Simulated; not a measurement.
# BSiH2 (quartet): one geometry, many settings at scale of all distances = 1.132

Aim: run BSiH2 (quartet) at one geometry under a spread of methods and options, and see what each costs and gives.

The runs use an electronic-structure code, Gaussian basis; the settings change from run to run.

16 further runs of the same task are left out: 12 that didn't finish, 4 set aside as unsound or not needed.

### 1 The geometry

The geometry derives from a PBE0/def2-TZVP stationary point (not a proven minimum). All distances are scaled together.

4 atoms, charge 0, spin multiplicity 4.

Atoms are counted from 1 here; the program's logs count them from 0.

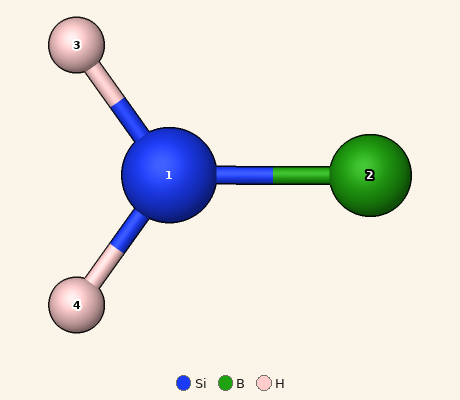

The geometry (silicon blue, boron green, hydrogen pink); atoms are numbered from 1 in the order of the file.

### 2 MP2 on UHF/6-31G

Contents of in.yaml:

```yaml
crystal:
  periodic: [false, false, false]
  atoms:
    - {symbol: Si, position_ang: [0.000000, 0.000000, 0.511426]}
    - {symbol: B, position_ang: [0.000000, 0.000000, -1.606051]}
    - {symbol: H, position_ang: [0.000000, 1.372767, 1.487866]}
    - {symbol: H, position_ang: [0.000000, -1.372767, 1.487866]}
basis:
  gaussian: {orbitals: 6-31G}
magnetization: {spin_polarized: true, initial_magnetization: 3}
correlation: {method: mp2, electrons: outside_noble_gas}
```

On the command line:

```console
dft run in.yaml --threads 1 --pin off --events-out ev --progress --plain --max-ram 2393MiB
```

The log of the run:

```text
Functional definition: HF
  name "HF"
  cite "Fock, Z. Phys. 61, 126 (1930) doi:10.1007/BF01340294"
  parent pbe
  exchange = exact_x
  correlation = 0
330 factors; integrals over basis functions are off by at most 2.2e-4 eV
mean field evaluation 1: about -8556.9102 eV, gradient 7.0e0 eV
mean field evaluation 2: about -8556.9621 eV, gradient 7.1e0 eV
mean field evaluation 4: about -8558.4153 eV, gradient 2.1e0 eV
mean field evaluation 8: about -8558.6383 eV, gradient 3.0e-1 eV
mean field evaluation 16: about -8558.6432 eV, gradient 8.7e-6 eV
mean field evaluation 32: about -8558.5107 eV, gradient 2.1e0 eV
mean field -8558.64317568 eV, -314.5243354497 hartree, gradient 8.7e-6 eV, S^2 3.759574; 6 other end points of the search recorded, 0 dependent functions left out
6 core orbitals not correlated: weight in the atoms' cores, before any rotation towards them, 1.000 or more for the frozen orbitals, at most 0.000 for the correlated occupied ones
reference -8558.64317568 eV, -314.5243354497 hartree; 6, 3 occupied and 14, 17 virtual orbitals, 330 factors
second order -1.95810002 eV of doubles, -0.00000000 eV of singles
Total energy: -8560.60127571 eV, -314.5962942983 hartree
```

Run time: 0.24 s. Hardware: 1 thread of Arm Neoverse V2, shared host.

From the report: ⟨S²⟩ of the determinant 3.760 (pure quartet: 3.75).

### 3 CASCI(9,7)/6-31G

in.yaml, as its differences from that of step 2:

```diff
@@ -9,3 +9,3 @@
   gaussian: {orbitals: 6-31G}
-magnetization: {spin_polarized: true, initial_magnetization: 3}
-correlation: {method: mp2, electrons: outside_noble_gas}
+magnetization: {spin_polarized: false, initial_magnetization: 3}
+correlation: {active_space: {window: {electrons: 9, orbitals: 7}, fixed_orbitals: true}}
```

Same command.

The log of the run:

```text
Functional definition: HF
  name "HF"
  cite "Fock, Z. Phys. 61, 126 (1930) doi:10.1007/BF01340294"
  parent pbe
  exchange = exact_x
  correlation = 0
330 factors; integrals over basis functions are off by at most 2.2e-4 eV
mean field evaluation 1: about -8556.8401 eV, gradient 7.5e0 eV
mean field evaluation 2: about -8556.8885 eV, gradient 7.6e0 eV
mean field evaluation 4: about -8558.4048 eV, gradient 2.1e0 eV
mean field evaluation 8: about -8558.5896 eV, gradient 3.4e-1 eV
mean field evaluation 16: about -8558.5917 eV, gradient 3.2e-6 eV
mean field evaluation 32: about -8558.1320 eV, gradient 1.1e0 eV
mean field -8558.59173408 eV, -314.5224450058 hartree, gradient 3.2e-6 eV, S^2 3.750000; 6 other end points of the search recorded, 0 dependent functions left out
reference -8558.59173408 eV, -314.5224450058 hartree; 12, 9 occupied and 14, 17 virtual orbitals, 330 factors
state -8558.77214764 eV, -314.5290750816 hartree
Total energy: -8558.77214764 eV, -314.5290750816 hartree
```

It took 0.21 s on 1 thread of Arm Neoverse V2, shared host.

From the report: 68 determinants; active occupations 2.00, 2.00, 1.99, 1.00, 1.00, 1.00, 0.02.

### 4 BCCD(T) on ROHF/def2-SVPD

in.yaml, as its differences from that of step 3:

```diff
@@ -8,4 +8,4 @@
 basis:
-  gaussian: {orbitals: 6-31G}
+  gaussian: {orbitals: def2-SVPD}
 magnetization: {spin_polarized: false, initial_magnetization: 3}
-correlation: {active_space: {window: {electrons: 9, orbitals: 7}, fixed_orbitals: true}}
+correlation: {method: bccd_t, electrons: outside_noble_gas}
```

Same command.

The log of the run, shortened:

```text
Functional definition: HF
  name "HF"
  cite "Fock, Z. Phys. 61, 126 (1930) doi:10.1007/BF01340294"
  parent pbe
[...]
589 factors; integrals over basis functions are off by at most 1.2e-3 eV
[...]
mean field -8557.02650901 eV, -314.4649240451 hartree, gradient 4.1e-6 eV, S^2 3.750000; 7 other end points of the search recorded, 0 dependent functions left out
[...]
determinant -8557.02650901 eV, -314.4649240451 hartree, with singles and doubles -8561.64319631 eV, -314.6345841744 hartree
determinant -8555.94787946 eV, -314.4252851404 hartree, with singles and doubles -8560.45685762 eV, -314.5909870314 hartree
determinant -8553.66735105 eV, -314.3414772671 hartree, with singles and doubles -8558.62685996 eV, -314.5237358579 hartree
6 core orbitals not correlated: weight in the atoms' cores, before any rotation towards them, 1.000 or more for the frozen orbitals, at most 0.000 for the correlated occupied ones
reference -8557.02650901 eV, -314.4649240451 hartree; 6, 3 occupied and 48, 51 virtual orbitals, 589 factors
second order -3.59987422 eV of doubles, -0.05025101 eV of singles
cycle   1  -4.60044200 eV  change   -1.4e-1 eV  update   2.5e-2
[...]
cycle  11  -4.61320563 eV  change   -3.6e-6 eV  update   9.5e-6
perturbative correction -0.19843378 eV, -0.0072923068 hartree
Total energy: -8561.83814841 eV, -314.6417485317 hartree
```

It took 3.8 s on 1 thread of Arm Neoverse V2, shared host.

From the report: correlation -4.8116 eV; largest double amplitude 0.05.

### 5 BCCD on UHF/def2-SVP

in.yaml, as its differences from that of step 4:

```diff
@@ -8,4 +8,5 @@
 basis:
-  gaussian: {orbitals: def2-SVPD}
-magnetization: {spin_polarized: false, initial_magnetization: 3}
-correlation: {method: bccd_t, electrons: outside_noble_gas}
+  gaussian: {orbitals: def2-SVP}
+magnetization: {spin_polarized: true, initial_magnetization: 3}
+correlation: {method: bccd, electrons: valence}
+accuracy: high
```

The command is unchanged.

The log of the run, shortened:

```text
Functional definition: HF
  name "HF"
  cite "Fock, Z. Phys. 61, 126 (1930) doi:10.1007/BF01340294"
  parent pbe
[...]
825 factors; integrals over basis functions are off by at most 3.7e-9 eV
[...]
mean field -8557.03232804 eV, -314.4651378906 hartree, gradient 6.5e-8 eV, S^2 3.762013; 8 other end points of the search recorded, 0 dependent functions left out
determinant -8557.03232804 eV, -314.4651378906 hartree, with singles and doubles -8561.37005216 eV, -314.6245463118 hartree
determinant -8556.04906462 eV, -314.4290036266 hartree, with singles and doubles -8560.17247853 eV, -314.5805362927 hartree
determinant -8553.66498329 eV, -314.3413902534 hartree, with singles and doubles -8557.69854550 eV, -314.4896209309 hartree
determinant -8553.60087215 eV, -314.3390342127 hartree, with singles and doubles -8558.30488325 eV, -314.5119034319 hartree
6 core orbitals not correlated: weight in the atoms' cores, before any rotation towards them, 1.000 or more for the frozen orbitals, at most 0.000 for the correlated occupied ones
reference -8557.03232804 eV, -314.4651378906 hartree; 6, 3 occupied and 30, 33 virtual orbitals, 825 factors
second order -3.36499253 eV of doubles, -0.00000000 eV of singles
cycle   1  -4.33177227 eV  change    6.0e-3 eV  update   1.2e-2
[...]
cycle  24  -4.32652560 eV  change  -8.9e-11 eV  update  3.8e-10
Total energy: -8561.35885363 eV, -314.6241347736 hartree
```

Run time: 3.1 s. Hardware: 1 thread of Arm Neoverse V2, shared host.

From the report: ⟨S²⟩ of the determinant 3.762 (pure quartet: 3.75); correlation -4.3265 eV; largest double amplitude 0.06.

### 6 BCCD/cc-pVDZ

in.yaml, as its differences from that of step 5:

```diff
@@ -8,5 +8,5 @@
 basis:
-  gaussian: {orbitals: def2-SVP}
+  gaussian: {orbitals: cc-pVDZ}
 magnetization: {spin_polarized: true, initial_magnetization: 3}
+hamiltonian: {xc: {name: PBE}}
 correlation: {method: bccd, electrons: valence}
-accuracy: high
```

The command is unchanged.

The log of the run, shortened:

```text
Functional definition: PBE
  name "PBE"
  cite "Perdew, Burke & Ernzerhof, Phys. Rev. Lett. 77, 3865 (1996) doi:10.1103/PhysRevLett.77.3865"
  parent pbe
[...]
404 factors; integrals over basis functions are off by at most 1.2e-3 eV
[...]
mean field -8574.64373551 eV, -315.1123451778 hartree, gradient 3.1e-6 eV, S^2 3.752457; 4 other end points of the search recorded, 0 dependent functions left out
6 core orbitals not correlated: weight in the atoms' cores, before any rotation towards them, 1.000 or more for the frozen orbitals, at most 0.000 for the correlated occupied ones
reference -8559.58610026 eV, -314.5589872886 hartree; 6, 3 occupied and 30, 33 virtual orbitals, 404 factors
second order -3.91782398 eV of doubles, -0.31303565 eV of singles
cycle   1  -4.71992828 eV  change   -4.9e-1 eV  update   6.6e-2
[...]
cycle  12  -4.96038712 eV  change    2.9e-6 eV  update   6.7e-6
Total energy: -8564.54648738 eV, -314.7412781529 hartree
```

Run time: 2.3 s. Hardware: 1 thread of Arm Neoverse V2, shared host.

From the report: ⟨S²⟩ of the determinant 3.752 (pure quartet: 3.75); correlation -4.9604 eV; largest double amplitude 0.06.

### 7 BCCD/6-31++G**

Contents of in.yaml:

```yaml
crystal:
  periodic: [false, false, false]
  atoms:
    - {symbol: Si, position_ang: [0.000000, 0.000000, 0.511426]}
    - {symbol: B, position_ang: [0.000000, 0.000000, -1.606051]}
    - {symbol: H, position_ang: [0.000000, 1.372767, 1.487866]}
    - {symbol: H, position_ang: [0.000000, -1.372767, 1.487866]}
basis:
  gaussian: {orbitals: "6-31++G**"}
magnetization: {spin_polarized: false, initial_magnetization: 3}
hamiltonian: {xc: {name: B3LYP}}
correlation: {method: bccd, electrons: outside_noble_gas}
scf: {omitted_lower_state_checks: [cluster_reference]}
output: {forces: true}
```

Launched as before.

The log of the run, shortened:

```text
Functional definition: B3LYP
  name "B3LYP"
  cite "Stephens, Devlin, Chabalowski & Frisch, J. Phys. Chem. 98, 11623 (1994) doi:10.1021/j100096a001"
  cite "Becke, Phys. Rev. A 38, 3098 (1988) doi:10.1103/PhysRevA.38.3098"
  cite "Lee, Yang & Parr, Phys. Rev. B 37, 785 (1988) doi:10.1103/PhysRevB.37.785"
  cite "Vosko, Wilk & Nusair, Can. J. Phys. 58, 1200 (1980) doi:10.1139/p80-159"
[...]
473 factors; integrals over basis functions are off by at most 8.7e-4 eV
[...]
mean field -8579.94594715 eV, -315.3071978616 hartree, gradient 1.4e-6 eV, S^2 3.750000; 2 other end points of the search recorded, 0 dependent functions left out
6 core orbitals not correlated: weight in the atoms' cores, before any rotation towards them, 1.000 or more for the frozen orbitals, at most 0.000 for the correlated occupied ones
reference -8559.09277186 eV, -314.5408578043 hartree; 6, 3 occupied and 42, 45 virtual orbitals, 473 factors
second order -3.69614349 eV of doubles, -0.28826713 eV of singles
cycle   1  -4.39206696 eV  change   -4.1e-1 eV  update   6.6e-2
[...]
cycle  15  -4.62449773 eV  change    9.7e-7 eV  update   5.9e-7
[...]
Total energy: -8563.71726959 eV, -314.7108049612 hartree
Atom 0 at     0.000000     0.000000     0.511426 Å, force     0.000000     0.000000     0.258087 eV/Å
Atom 1 at     0.000000     0.000000    -1.606051 Å, force    -0.000000    -0.000000     2.777028 eV/Å
Atom 2 at     0.000000     1.372767     1.487866 Å, force     0.000000    -2.007036    -1.517558 eV/Å
Atom 3 at     0.000000    -1.372767     1.487866 Å, force     0.000000     2.007036    -1.517558 eV/Å
Dipole moment:    -0.000000     0.000000     0.188151 e Å
Checks for a lower state left out: cluster_reference
```

Run time: 6.5 s. Hardware: 1 thread of Arm Neoverse V2, shared host.

From the report: correlation -4.6245 eV; largest double amplitude 0.05.

[end of part 1 of 2]
